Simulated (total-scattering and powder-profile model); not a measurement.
# A simulated diffractometer scan of Ti₂FeS₄

Heideite (Ti₂FeS₄) (space group C2/m, No. 12), with a = 13.340 Å, b = 3.437 Å, c = 5.953 Å and β = 116.4°. The scan is simulated, not measured: kinematic lines for X-rays of 0.3542 Å, an instrument's peak width, crystallites of 25 nm and a microstrain of 0.02 %, a background and counting noise; each point is the mean of three steps.

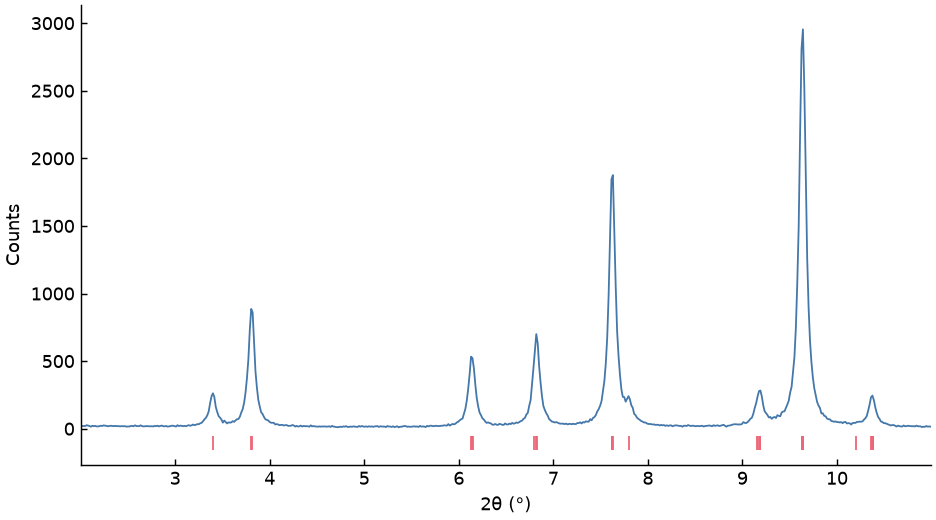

The ticks mark the lines that reach 0.4 % of the strongest. Of the 24 that reach 3 % of the strongest, nine form maxima of their own and 15 merge with neighbours. The highest peak, at 9.64°, is made mainly by four lines that merge: (311), (511̄), (202) and (602̄).
